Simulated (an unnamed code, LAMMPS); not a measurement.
# Aqueous N(CH3)4+ and OH-, 1.5 mol of salt per kg of water at 300 K (127 atoms): cost and accuracy of settings

Aim: see how far forces, energy, pressure and gap of aqueous N(CH3)4+ and OH-, 1.5 mol of salt per kg of water at 300 K (127 atoms) move when the settings change, and what each change costs. A setting counts as converged where the r.m.s. difference of forces stays under 1 % of the r.m.s. force.

Method: Kohn-Sham DFT, PBE+D3(BJ), PAW (set soft_2), plane waves, in the unnamed code.

## (1) The starting structure

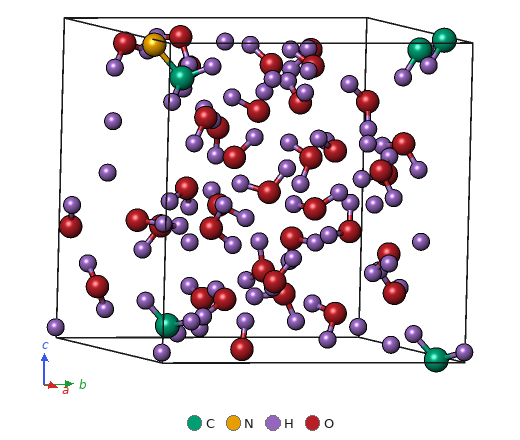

Start, viewed slightly off an axis; carbon teal, nitrogen orange, hydrogen purple, oxygen red. Bonds to atoms that aren't drawn are left out. Some periodic images of atoms are drawn too.

The cell holds 127 atoms: 4 C, 1 N, 85 H and 37 O. Its edges and angles: a = 10.699 Å, b = 10.699 Å, c = 10.699 Å, α = 90.0°, β = 90.0°, γ = 90.0°. 36 H2O, 1 N(CH3)4+, 1 OH- placed at random, at 1 g/cm³; overlaps pushed apart, then 10 ps at 420 K with MMFF94 bonds, angles, torsions, charges and radii (Halgren, J. Comput. Chem. 17, 490 (1996)) in harmonic and 12-6 forms; SPC/E water (Berendsen, Grigera and Straatsma, J. Phys. Chem. 91, 6269 (1987)). Snapshot after 20 ps at 300 K and fixed volume.

What the set-up can't give: The network of contacts between molecules at the start is that of the classical potential that made the cell, and needn't be the one that DFT or experiment would give. The density was typed from a rule of thumb and may lie off the real one at this temperature. Sampling is at Γ alone, for a cell whose shortest periodic width is 11 Å.

## (2) How the cell was made

A classical potential supplies the starting structure, since it reaches far longer times than DFT.

This step: classical MD, MMFF94 bonds, angles, torsions, charges and radii (Halgren, J. Comput. Chem. 17, 490 (1996)) in harmonic and 12-6 forms; SPC/E water (Berendsen, Grigera and Straatsma, J. Phys. Chem. 91, 6269 (1987)) (LAMMPS 22 Jul 2025 - Update 4).

The input, in.lmp:

```
# aqueous N(CH3)4+ and OH-, 1.5 mol of salt per kg of water
units real
atom_style full
boundary p p p
bond_style harmonic
angle_style harmonic
dihedral_style opls
improper_style harmonic
special_bonds lj 0 0 0.5 coul 0 0 0.75
read_data data.lmp
neigh_modify delay 0 every 1 check yes one 4000
comm_modify cutoff 12.0
timestep 0.5
thermo_style custom step time temp pe press density
thermo_modify norm yes
# push overlapping molecules apart
pair_style soft 2.6
pair_coeff * * 0.0
variable a equal ramp(1,60)
fix ad all adapt 1 pair soft a * * v_a
velocity all create 420 349672 mom yes dist gaussian
fix lim all nve/limit 0.03
fix lan all langevin 420 420 50 349673 zero yes
thermo 1000
run 3000 post no
unfix ad
pair_style lj/cut/coul/long 9.0
pair_modify mix arithmetic tail yes
pair_coeff 1 1 0.0678 3.3680   # C
pair_coeff 2 2 0.0721 3.3270   # N
pair_coeff 3 3 0.0216 2.5400   # H
pair_coeff 4 4 0.1553 3.1660   # O
pair_coeff 5 5 0.0000 1.0000   # H
pair_coeff 6 6 0.0763 3.6820   # O
# [... 20 lines left out ...]
compute msd all msd com yes
thermo 5000
fix md all nvt temp 300 300 100
run 20000 post no
print "== T300: mean square displacement over the hold $(c_msd[4]:%.2f) A^2"
unfix md
uncompute msd
write_dump all custom T300.dump id type xs ys zs modify sort id
```

The run is started by

```
lmp -in in.lmp -log none -nocite
```

Numbers of over 12 decimals in the logs are rounded to 6 here.

The log of the run:

```text
LAMMPS (22 Jul 2025 - Update 4)
Reading data file ...
  orthogonal box = (0 0 0) to (10.69876 10.69876 10.69876)
  127 atoms
  orthogonal box = (0 0 0) to (10.69876 10.69876 10.69876)
  89 bonds
  66 angles
  36 dihedrals
   Step          Time           Temp          PotEng         Press         Density
         0   0              420            0.25571925     7212.3728      1.0029997
      1000   500            362.05165      1.0863731      32124.646      1.0029997
      2000   1000           392.74471      1.0431319      39223.844      1.0029997
      3000   1500           409.66606      0.99137832     48834.613      1.0029997
PPPM initialization ...
  G vector (1/distance) = 0.31716665
  grid = 8 8 8
  estimated relative force accuracy = 2.9101723e-05
   Step          Time           Temp          PotEng         Press         Density
[... 14 lines left out ...]
      2000   1000           378.22071     -3.7260254      13763.861      1.0029997
   Step          Time           Temp          PotEng         Press         Density
      2000   1000           529.50899     -4.1353377      1521.7398      1.0029997
[... 5 lines left out ...]
   Step          Time           Temp          PotEng         Press         Density
[... 4 lines left out ...]
   Step          Time           Temp          PotEng         Press         Density
[... 2 lines left out ...]
     25000   24000          291.2633      -4.2245578      2412.4222      1.0029997
     30000   29000          304.1253      -4.4326204     -1035.1237      1.0029997
     35000   34000          265.94525     -4.3283145     -19.081358      1.0029997
     37000   36000          247.98136     -4.3074943     -3293.4054      1.0029997
== T300: mean square displacement over the hold 14.12 A^2
```

The input also reads data.lmp (atoms, bonds and types; not printed here).

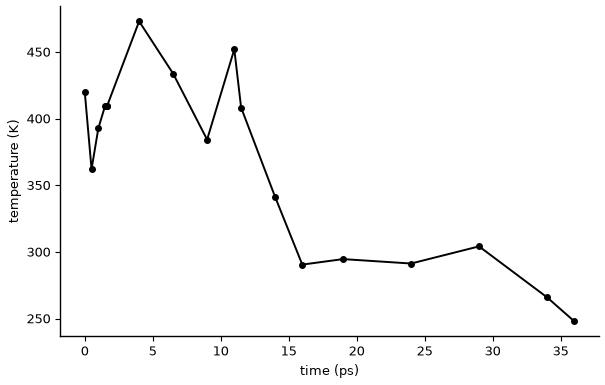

Temperature, plotted against time.

## (3) Plane-wave single point

The first run fixes the reference, at a cutoff of 420 eV.

The input, input.yaml:

```yaml
crystal:
  lattice:
    - [10.69876, 0.0, 0.0]
    - [0.0, 10.69876, 0.0]
    - [0.0, 0.0, 10.69876]
  atoms:
    - { symbol: C, position: [0.77499, 0.09284, 0.09917] }
    - { symbol: "N", position: [0.80806, 0.01465, 0.98054] }
    - { symbol: C, position: [0.92286, 0.93256, 0.00266] }
    - { symbol: C, position: [0.69791, 0.93186, 0.95438] }
    - { symbol: C, position: [0.82606, 0.1024, 0.87827] }
    - { symbol: H, position: [0.69969, 0.15317, 0.06877] }
    - { symbol: H, position: [0.8652, 0.14015, 0.11926] }
    - { symbol: H, position: [0.75262, 0.02649, 0.17541] }
    - { symbol: H, position: [0.8954, 0.86521, 0.08127] }
    - { symbol: H, position: [0.9485, 0.87385, 0.92582] }
    - { symbol: H, position: [0.00082, 0.99696, 0.03241] }
    - { symbol: H, position: [0.6118, 0.98175, 0.9436] }
    - { symbol: H, position: [0.71578, 0.87235, 0.86993] }
    - { symbol: H, position: [0.67908, 0.86752, 0.03054] }
    - { symbol: H, position: [0.74176, 0.13736, 0.83802] }
    - { symbol: H, position: [0.87996, 0.0531, 0.80744] }
    - { symbol: H, position: [0.87325, 0.18568, 0.91771] }
    - { symbol: O, position: [0.11849, 0.70736, 0.14511] }
    - { symbol: H, position: [0.13135, 0.74464, 0.06036] }
    - { symbol: H, position: [0.10288, 0.61559, 0.13673] }
    - { symbol: O, position: [0.66768, 0.45592, 0.5073] }
    - { symbol: H, position: [0.62733, 0.37507, 0.53121] }
    - { symbol: H, position: [0.67546, 0.5104, 0.58285] }
    - { symbol: O, position: [0.17199, 0.46573, 0.42783] }
    - { symbol: H, position: [0.19273, 0.54802, 0.38865] }
    - { symbol: H, position: [0.0874, 0.47047, 0.46731] }
    - { symbol: O, position: [0.88566, 0.40506, 0.24519] }
    - { symbol: H, position: [0.91142, 0.45452, 0.3202] }
    - { symbol: H, position: [0.79937, 0.43012, 0.21948] }
    - { symbol: O, position: [0.35916, 0.42683, 0.14757] }
    - { symbol: H, position: [0.26893, 0.42882, 0.17188] }
    - { symbol: H, position: [0.37569, 0.3511, 0.09534] }
    [... 89 atom lines left out ...]
    - { symbol: H, position: [0.77215, 0.62474, 0.05447] }
    - { symbol: O, position: [0.05116, 0.63162, 0.71203] }
    - { symbol: H, position: [0.97152, 0.67115, 0.68319] }
    - { symbol: H, position: [0.03219, 0.5501, 0.75363] }
    - { symbol: O, position: [0.04909, 0.40047, 0.85003] }
    - { symbol: H, position: [0.99102, 0.34431, 0.88784] }
kpoints:
  mp_grid: { grid: [1, 1, 1] }
hamiltonian:
  xc: pbe
  dispersion: d3bj
scf:
  occupations: { method: fixed }
output:
  forces: true
  stress: true
  populations: true
  dos:
    method: { smearing: { sigma: 0.1 } }
    de: 0.1
    projected: { site_lists: { C: [C], H: [H], "N": ["N"], O: [O] } }
  eigenvalues: true
  write_density: true
  write_potential: true
  volumetric_format: npy
  elf: true
```

The run is started by

```
dft run input.yaml --threads 4 --pin off --max-ram 8192MiB --backend cpu --events-out ev --progress --plain --runs-dir out
```

The log of the run:

```text
Engine: dft, aarch64-unknown-linux-gnu
Pseudopotentials: kind: paw
Pseudopotential: C, paw, valence charge 4, recommended cutoff 420 eV (normal), C.paw
Pseudopotential: N, paw, valence charge 5, recommended cutoff 420 eV (normal), N.paw
Pseudopotential: H, paw, valence charge 1, recommended cutoff 420 eV (normal), H.paw
Pseudopotential: O, paw, valence charge 6, recommended cutoff 420 eV (normal), O.paw
Functional definition: PBE
  parameter kappa = 0.804
  parameter beta = 0.066725
  exchange = pbe_x(kappa = kappa, mu = beta*pi^2/3)
  correlation = pbe_c(beta = beta)
Crystal: 127 atoms, lattice volume = 1224.617 Å³
Basis set: ecut = 420 eV, 23847 PW (Γ), exchange–correlation on 144×144×144 points (8 copies of the dense FFT grid, shifted against one another)
Bands: 291, of which v1, the nominal top of the filled ones, is band 164 counted from 1 (163 counted from 0)
Symmetry: 1 space group operations
Space group: P1 (ITA 1), of the structure as read, at distance tolerance 1.1e-4 Å
k-points: 1
Non-local potential: C, projectors of the file, l = 0: 2, l = 1: 2, l = 2: 1
Non-local potential: N, projectors of the file, l = 0: 2, l = 1: 2, l = 2: 1
Non-local potential: H, projectors of the file, l = 0: 2, l = 1: 1
Non-local potential: O, projectors of the file, l = 0: 2, l = 1: 2, l = 2: 1
PAW form: soft (Blöchl's): semilocal exchange-correlation on the pseudo side does not see the compensation charge
PAW one-centre angular grid: C, 110 points (default); XC on 64 Gauss nodes
PAW one-centre angular grid: N, 110 points (default); XC on 64 Gauss nodes
PAW one-centre angular grid: H, 110 points (default); XC on 64 Gauss nodes
PAW one-centre angular grid: O, 110 points (default); XC on 64 Gauss nodes
Initial density: superposition of atomic densities (neutral atoms: chi_scale 0, normalization atom), corrected by the library's trained network
Initial wavefunctions: pseudopotential atomic-orbital guess
Functional: x = pbe(κ = 0.804, μ = 0.219515), c = pbe(β = 0.066725)
SCF iter   1: F=—  HF=-23752.476929 eV  |F-HF|=—  |Δ(HF+E_count)|=         —  Δρ=3.34e-3  dr2=1.56e-1  ethr=1.77e-3  ⟨swp⟩=5.0  Hψ=996  notcnv=0  defer=125
preconditioner: auto → Resta (q_TF=auto, 2.190 Å⁻¹)  ε∞=2.2  [insulator: Δε(μ)=3.923 eV  Ē_g=17.612 eV  n_scr=202 (ndim 8)  ℏωp=19.2 eV  f_vac=0.252  ε∞_Penn≈2.2]
SCF iter   2: F=—  HF=-23752.420319 eV  |F-HF|=—  |Δ(HF+E_count)|=   5.66e-2  Δρ=1.47e-3  dr2=3.12e-2  ethr=4.76e-5  ⟨swp⟩=2.0  Hψ=495  notcnv=0  defer=125
SCF iter   3: F=—  HF=-23752.400334 eV  |F-HF|=—  |Δ(HF+E_count)|=   2.00e-2  Δρ=6.73e-4  dr2=7.65e-3  ethr=9.52e-6  ⟨swp⟩=3.0  Hψ=331  notcnv=0  defer=125
SCF iter   4: F=—  HF=-23752.398717 eV  |F-HF|=—  |Δ(HF+E_count)|=   1.62e-3  Δρ=2.17e-4  dr2=6.65e-4  ethr=2.33e-6  ⟨swp⟩=3.0  Hψ=331  notcnv=0  defer=125
SCF iter   5: F=—  HF=-23752.398751 eV  |F-HF|=—  |Δ(HF+E_count)|=   3.44e-5  Δρ=1.27e-4  dr2=1.72e-4  ethr=2.03e-7  ⟨swp⟩=2.0  Hψ=300  notcnv=0  defer=125
SCF iter   6: F=—  HF=-23752.398725 eV  |F-HF|=—  |Δ(HF+E_count)|=   2.58e-5  Δρ=4.58e-5  dr2=2.16e-5  ethr=5.25e-8  ⟨swp⟩=3.0  Hψ=294  notcnv=0  defer=125
SCF iter   7: F=—  HF=-23752.400017 eV  |F-HF|=—  |Δ(HF+E_count)|=   1.29e-3  Δρ=1.47e-5  dr2=2.04e-6  ethr=6.60e-9  ⟨swp⟩=2.0  Hψ=415  notcnv=0  defer=124
SCF iter   8: F=—  HF=-23752.400018 eV  |F-HF|=—  |Δ(HF+E_count)|=   8.26e-7  Δρ=6.47e-6  dr2=4.28e-7  ethr=6.21e-10  ⟨swp⟩=2.0  Hψ=331  notcnv=0  defer=124
SCF iter   9: F=-23752.400018 eV  HF=-23752.400018 eV  |F-HF|=1.13e-8  |Δ(HF+E_count)|=   5.67e-8  Δρ=1.66e-6  dr2=2.78e-8  ethr=3.05e-11  ⟨swp⟩=23.0  Hψ=2648  notcnv=0
SCF 1 converged in 9 iterations: F = -23752.400018 eV  dr2 = 2.78e-8
  greatest PAW one-centre occupation: 0.865 electrons in one spin orbital (limit 2), on the O atom at site 77 (counted from 0), in its partial waves of l = 0
WARN: The input density's exchange-correlation potential varies sharply where the density is thin. Do not read a vacuum level from v_tot or v_xc, or from such a field of the output density. On a cell that repeats whose density bears no net charge and no dipole along the vacuum's axis use v_es (v_loc + v_h of the components); [...]
SCF converged after 9 iterations
Free energy (F): -23752.400018 eV
Harris-Foulkes:  -23752.400018 eV  (|F-HF|=1.13e-8)
Internal energy: -23752.400018 eV  (E = F + TS)
E sigma→0 (E₀):  -23752.400018 eV
Fermi energy:    -1.729465 eV
--- Per-component energies (eV) ---
  E_band       = -3061.109220
  E_kinetic    = 8118.040562
  E_local      = -25199.215445  (includes V_loc(G=0)·N_el)
  E_nonlocal   = 2075.637362
  E_hartree    = 9062.046808
  E_xc         = -3709.706978
  E_vxc        = -4733.889584  (∫ρ·V_xc dr)
  E_paw        = -6437.751197  (= ΣΔE_a)
  E_vpaw       = -1445.773833  (= ΣTr[D̂ρ^β])
  E_aug_tail   = -0.008412  (compensation charges beyond the density's cutoff)
  E_ewald      = -7656.833233
  E_disp       = -4.609484  (pairwise vdW)
  E_smearing   = -0.000000  (= −TS)
  E_closure    = 0.000000  (closes the sum)
  Σ components = -23752.400018   (vs F -23752.400018, Δ=0.00e0)
--- Forces (eV/Å), atoms counted from 1 ---
  atom   1  C      1.72256870    -1.36779702    -0.59002712
  atom   2  N     -1.28419410    -0.93190883     1.32360948
  atom   3  C     -0.46007105     0.52228647     2.65601974
  atom   4  C      0.34870885    -1.63837079    -0.79897459
  atom   5  C      1.39811356     0.65548437    -0.27937500
  atom   6  H     -0.27820010     0.28686848     0.36803227
  atom   7  H     -0.69585560     0.18266382     0.18180370
  atom   8  H     -0.16752860     0.48192014    -0.46553266
  atom   9  H      0.51936230     1.09536982    -0.79808051
  atom  10  H     -0.09326372     0.08895985    -1.00642426
  atom  11  H     -0.63359421    -0.81834408    -0.37683379
  atom  12  H     -0.37857469     0.87032506    -0.27419940
  atom  13  H     -0.03049548     0.77300884     0.45940892
  atom  14  H      0.39433669    -0.06459735     0.50842204
[...]
atom 126  O      0.55903493     0.66600872    -0.07247850
  atom 127  H     -0.60728312    -0.59828349     0.23213246
  max |Σ_I F_I| component: 6.51e-5 eV/Å
--- Stress (GPa, compression-positive) ---
       -2.433059       0.435372       0.119210
        0.435373      -2.386384      -0.162097
        0.119210      -0.162097      -2.101995
  P = ⅓ Tr σ = -2.3071 GPa (-23.071 kbar)
--- Band table (eV) ---
  k-point 0: bands = ["-21.6371", "-21.5519", "-21.4709", "-21.4007", [... 275 levels ...], "10.9902", "11.0636", "11.1096", "11.1922", "11.2077", "11.2206", "11.2641", "11.3289", "11.3511", "11.4625", "11.5289", "11.5534"]
--- Löwdin populations: 127 sites ---
  site symbol       q [e]
     0      C      4.3158
     1      N      4.8516
     2      C      4.3314
[...]
126      H      0.6547
  spilling = 0.011383 (of n_electrons = 328.000000)
```

Elapsed: 12 s, on 4 threads of Arm Neoverse V2, shared host; peak memory 1.3 GiB; 44 s of CPU time.

The program notes that the exchange-correlation potential is rough where the density is thin.

Numbers from this run:

```
free energy                                      : -23752.4000 eV
free energy per atom                             : -187.0268 eV/atom
SCF cycles                                       : 9
pressure                                         : -2.307 GPa
r.m.s. force component                           : 0.5413 eV/Å
longest force                                    : 2.746 eV/Å
Fermi energy                                     : -1.729 eV
gap (highest filled to lowest empty level) : 3.873 eV
spilling of the projection                       : 0.01138
```

The r.m.s. force component of 0.54 eV/Å and the pressure of -2.3 GPa set the scale for the differences below.

## (4) Support functions low

The cell is solved in localised support functions.

This step: Kohn-Sham DFT, PBE+D3(BJ), PAW (set soft_2), localised support functions (low) (unnamed code).

input.yaml, the sections that differ from step 3:

```yaml
scf:
  occupations: { method: fixed }
  eigensolver: { kind: { support_functions: { accuracy: low } } }
  max_iter: 150
output:
  forces: true
  stress: true
  populations: true
  dos:
    method: { smearing: { sigma: 0.15 } }
    de: 0.1
    projected: { site_lists: { C: [C], H: [H], "N": ["N"], O: [O] } }
  eigenvalues: true
# crystal, kpoints, hamiltonian: as in step 3
```

The log of the run:

```text
Warning: scf.eigensolver.kind.support_functions: disabling space-group detection — the functions' gradient is summed over unrotated k-points, so no spatial operation reduces the k-mesh or symmetrises the density; time reversal is kept, so that k and −k are solved as one point where they differ and the mesh holds both, and exact exchange and, on two spinor components, a DFT+U term hold to it where the run has them: [...]
settings of this run that can trade accuracy for cost: scf.eigensolver.kind.support_functions; scf.eigensolver.kind.support_functions.accuracy: low [...]
[...]
Crystal: 127 atoms, lattice volume = 1224.617 Å³
Basis set: ecut = 420 eV, 23847 PW (Γ), exchange–correlation on 150×150×150 points (8 copies of the dense FFT grid, shifted against one another)
Bands: 197, of which v1, the nominal top of the filled ones, is band 164 counted from 1 (163 counted from 0)
Symmetry: 1 space group operations
k-points: 1
[...]
SCF iter   1: F=—  HF=-23755.462019 eV  |F-HF|=—  |Δ(HF+E_count)|=         —  Δρ=1.02e-1  dr2=1.09e2  ethr=1.00e-1
[...]
SCF iter  10: F=—  HF=-23753.097915 eV  |F-HF|=—  |Δ(HF+E_count)|=   2.92e-3  Δρ=8.30e-5  dr2=7.95e-5  ethr=1.10e-7  κ⁻¹=3.9e-6(r=7)
SCF iter  11: F=-23753.099931 eV  HF=-23753.099932 eV  |F-HF|=1.77e-6  |Δ(HF+E_count)|=   2.02e-3  Δρ=2.26e-5  dr2=9.39e-6  ethr=2.42e-8
SCF 1 converged in 11 iterations: F = -23753.116747 eV  dr2 = 9.39e-6
[...]
output.dos: on the support functions the solved levels are converged up to 7.255 eV from the Fermi level, so that the curves end at 6.443 eV, below the run's highest bands: a larger scf.n_extra_bands or scf.max_iter (beside forces or a stress its default or more) can extend them
SCF converged after 11 iterations
Stability not checked: this state was not tested for a lower state beside it, because the mixer in use, unlike msr1, does not test its closes by its own steps (another_mixer; see scf.mixing.algorithm and scf.lower_state_search)
Free energy (F): -23753.116747 eV
[...]
Internal energy: -23753.116747 eV  (E = F + TS)
E sigma→0 (E₀):  -23753.116747 eV
Fermi energy:    -1.729311 eV
[...]
Σ components = -23753.116747   (vs F -23753.116747, Δ=0.00e0)
--- Forces (eV/Å), atoms counted from 1 ---
  atom   1  C      1.72133546    -1.36351545    -0.58376325
  atom   2  N     -1.28389715    -0.93095593     1.32264477
  atom   3  C     -0.45275615     0.51574059     2.65742481
  atom   4  C      0.33881310    -1.64496660    -0.80017118
[...]
atom 127  H     -0.58780590    -0.57989658     0.21964786
  max |Σ_I F_I| component: 3.89e-3 eV/Å
--- Stress (GPa, compression-positive) ---
       -2.515360       0.434106       0.127148
        0.434106      -2.449499      -0.160298
        0.127143      -0.160292      -2.183811
  P = ⅓ Tr σ = -2.3829 GPa (-23.829 kbar)
--- Band table (eV) ---
[...]
--- Löwdin populations: 127 sites ---
  site symbol       q [e]
     0      C      4.3157
     1      N      4.8514
     2      C      4.3313
[...]
126      H      0.6548
  spilling = 0.011405 (of n_electrons = 328.000000)
[...]
```

It took 70 s on 4 threads; peak memory 2.2 GiB.

The program notes that the band table was not solved further than the SCF left it and it switched symmetry off.

Keys that differ from the reference: support_functions.accuracy = "low" and scf.max_iter = 150.

Forces differ from the reference by 12 meV/Å r.m.s., 2.2 % of their size, over a tolerance of 1 %; the energy by -5.6 meV/atom and the pressure by -0.076 GPa. It took 70 s and 11 cycles; the reference's time can't be set against it, since the two runs asked for unlike analyses.

(Part 1 of 3 ends here.)

[Logs are printed without paths, hosts, clocks, repeated set-up lines and the standing remarks that a program may print on its own settings, such as how far it seeks lower states.]

[Hosts, paths, dates, database ids (printed as entryN), source tags and the programs' standing remarks are cut or masked in the printed files.]

[The MMFF94 radii named for the starting cell were scaled by 0.96; in molecules described by MMFF94, hydrogen bound to N, O or S took a small fixed 12-6 site in their place.]
